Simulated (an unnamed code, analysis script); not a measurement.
# SrFe₂As₂: fixed-moment calculation

SrFe₂As₂ (space group Fmmm, No. 69), with a = 5.518 Å, b = 5.578 Å and c = 12.296 Å. The total spin moment was held at a series of values (the cell holds 5 atoms), calculated in the unnamed code with the PBEsol functional (a plane-wave cutoff of 420 eV and 10 × 10 × 10 k-points). The second plot shows the slope dE/dM, which is the magnetic field needed to hold each moment (1 meV/μB is 17.3 T). Energies count from the state without a moment.

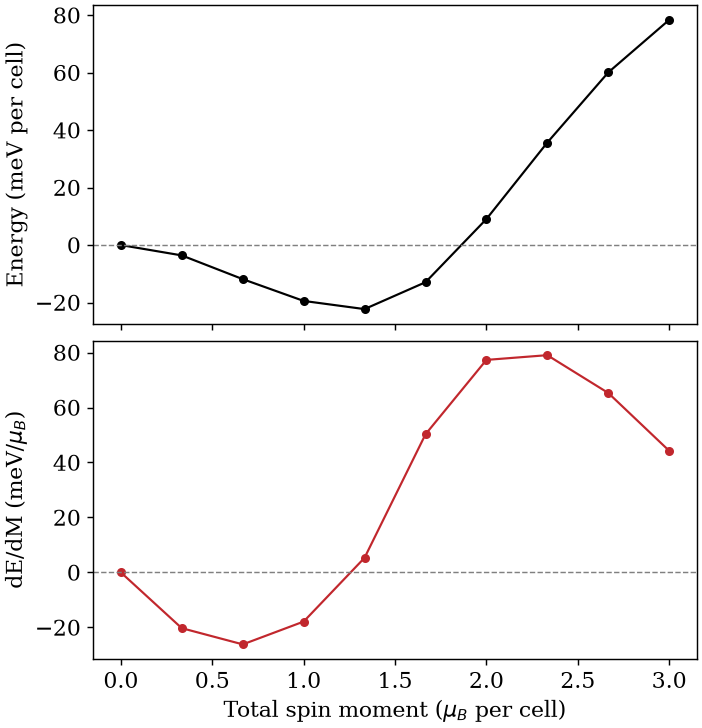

The curve falls from the start: without spin the crystal is unstable towards a moment, as by Stoner's criterion. A run with a free moment settles at 1.28 μB per cell, where the slope vanishes. The lowest point of the curve is 22.3 meV below the state without spin. Holding 3.00 μB would take about 760 T. Only uniform moments are compared here; antiferromagnetic orders would need separate runs.

Wall times in the study that this comes from, which may hold more runs than are used here (unnamed code, SrFe2As2, 5 atoms, k-mesh 10×10×10, cutoff 420 eV), on shared hosts:

| run | level | hardware | runs | wall time |
| --- | --- | --- | --- | --- |
| SCF, from a saved state | PBEsol, spin-polarised | 2 threads of Arm Neoverse V2 | 1 | 29 s |
| SCF | PBEsol | 1 thread of Arm Neoverse V2 | 2 | 43 to 48 s each |
| SCF | PBEsol, spin-polarised | 1 thread of Arm Neoverse V2 | 12 | 89 s to 2.5 min each |
| SCF (stopped at its time limit) | PBEsol, spin-polarised | 1 thread of Arm Neoverse V2 | 1 | 8.4 min |

Each time is that of one step. Some steps read the files of earlier runs, which need not all be listed here.
